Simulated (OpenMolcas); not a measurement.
# Multiconfigurational calculation for Tm²⁺

System: Tm²⁺, among 6 point charges of −1 e at 2.33 Å, trigonal antiprism (D3d), axial distortion 0.88, whose field is part of the energies.
Method: state-averaged SS-CASPT2, IPEA shift 0.25, imaginary shift 0.1 hartree, closed shells 5s 5p correlated, active space 13 electrons in the shell 4f, basis ANO-RCC-VTZP, DKH2 scalar Hamiltonian, spin-orbit coupling by RASSI with atomic mean-field integrals (OpenMolcas).

**Input file**
```
&GATEWAY
Coord
1

Tm 0.0 0.0 0.0
Basis=ANO-RCC-VTZP
Group=XYZ
NoMove
AngMom=0.0 0.0 0.0
AMFI
XField
3 Angstrom 0
0.000000 1.736073 1.554011 -1.000000
1.503484 -0.868037 1.554011 -1.000000
1.503484 0.868037 -1.554011 -1.000000
&SEWARD
&RASSCF
FileOrb=start.orb
Symmetry=2
Spin=2
nActEl=13 0 0
Inactive=15 12
Ras2=0 7
CIRoot=7 7 1
SDav=7
CIMx=300
Iter=120 100
PrWF=0.3
OrbListing=Nothing
MaxOrb=0
>>> COPY $Project.JobIph JOB001
&RASSI
NrOfJobIphs=1 7
1 2 3 4 5 6 7
IphNames
JOB001
EJob
SpinOrbit
DIPRint=1.0
SOCoupling=1000.0
Subsets=2
Property=9
'ANGMOM' 1 'ANGMOM' 2 'ANGMOM' 3 'MLTPL  1' 1 'MLTPL  1' 2 'MLTPL  1' 3
'AMFI' 1 'AMFI' 2 'AMFI' 3
SOProperty=3
'ANGMOM' 1 'ANGMOM' 2 'ANGMOM' 3
>>> COPY JOB001 $Project.JobIph
&CASPT2
Multistate=7 1 2 3 4 5 6 7
NoMult
Frozen=14 9
IPEA=0.25
Imaginary=0.1
MaxIter=60
WThr=0.0 0.3 0.05
PrWF=0.5
NoMix
```

The file start.orb holds starting orbitals from an earlier step. A driver script formed the levels outside the program, from RASSI's spin-orbit matrix and the CASPT2 energies (for multi-state variants, the effective Hamiltonian), averaged over the components of each term or state. The log and the time are those of the CASPT2 step.

Run as:
```bash
OMP_NUM_THREADS=1 MOLCAS_MEM=2252 MOLCAS_PROJECT=a pymolcas a.inp > a.log  # once for each step of the input, in one work folder
```

**The program's output (extracts)**
```
--- CASPT2 ---
Orbital specifications:
      -----------------------

      Symmetry species                           1   2
                                                ag  au
      Frozen orbitals                           14   9
      Inactive orbitals                          1   3
      Active orbitals                            0   7
      Secondary orbitals                        36  34
      Deleted orbitals                           0   0
      Number of basis functions                 51  53
Type of calculation                        SS-CASPT2
      Fock operator                              state-specific
      IPEA shift                                 0.25
      Real shift                                 0.00
      Imaginary shift                            0.10
      The input orbitals will be transformed to quasi-canonical
Reference energy:      -13556.8278903663
      E2 (Non-variational):      -1.2586321837
      Shift correction:          -0.0003856843
      E2 (Variational):          -1.2590178680
      Total energy:          -13558.0869082344
      Residual norm:              0.0000003376
      Reference weight:           0.85054
      Contributions to the CASPT2 correlation energy
      Active & Virtual Only:         -0.6927395174
      One Inactive Excited:          -0.3979367296
      Two Inactive Excited:          -0.1679559367
Reference energy:      -13556.8277463197
      E2 (Non-variational):      -1.2588126499
      Shift correction:          -0.0003850803
      E2 (Variational):          -1.2591977302
      Total energy:          -13558.0869440499
      Residual norm:              0.0000004395
      Reference weight:           0.85043
      Contributions to the CASPT2 correlation energy
      Active & Virtual Only:         -0.6928379900
      One Inactive Excited:          -0.3980141721
      Two Inactive Excited:          -0.1679604878
::    CASPT2 Root  1     Total energy: -13558.08690823
::    CASPT2 Root  2     Total energy: -13558.08694405
::    CASPT2 Root  3     Total energy: -13558.08693455
::    CASPT2 Root  4     Total energy: -13558.08526010
::    CASPT2 Root  5     Total energy: -13558.08529297
::    CASPT2 Root  6     Total energy: -13558.08094781
::    CASPT2 Root  7     Total energy: -13558.08089070
```

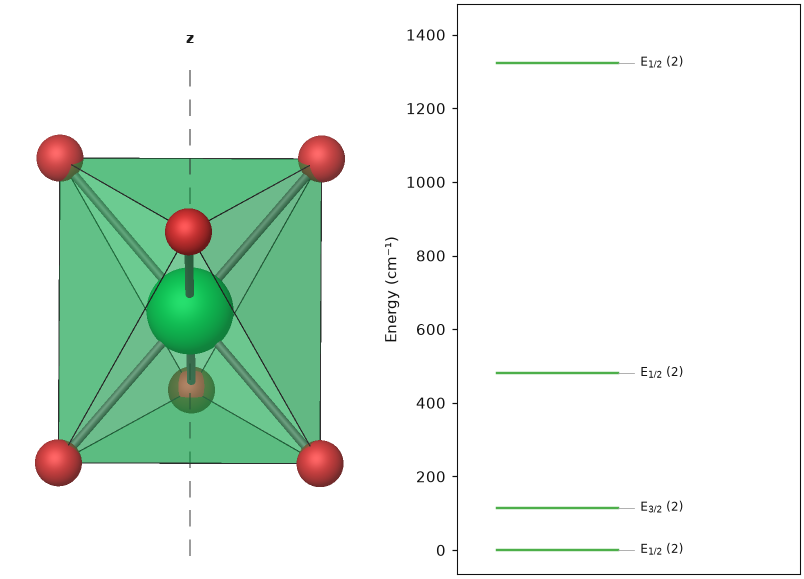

Tm²⁺ (4f¹³) among 6 point charges of −1 e at 2.33 Å, arranged as: trigonal antiprism (D3d), axial distortion 0.88, with its levels. Labels give the representation in O, Td, D4 or D3 as the site allows (double group for half-integer spin) where it could be assigned and, in brackets, the degeneracy; spin-free states, where drawn, share the zero of the spin-orbit levels. The ground level is E₁/₂, a Kramers doublet, 100 % from states of spin multiplicity 2, effective J = 3.50, with |mJ| = 1/2 the largest share (93 %). Its principal g values are 0.79, 4.40 and 4.40, easy-plane. The next level lies at 115 cm⁻¹ (E₃/₂). The lowest J multiplet spreads over 1,320 cm⁻¹.

**Results in brief**

- outcome: converged
- energy of the lowest spin-free term: −13558.08694 hartree
- energy of the lowest spin-orbit level: −13558.10425 hartree
- CASPT2 correlation energy: −1.2590 hartree
- largest spread among components of a term: 7.2 cm⁻¹
- lowest reference weight: 0.850
- hardware: 1 CPU thread, shared host
- wall time: 3.5 s

**Remarks**

Limits: point charges have no covalency.
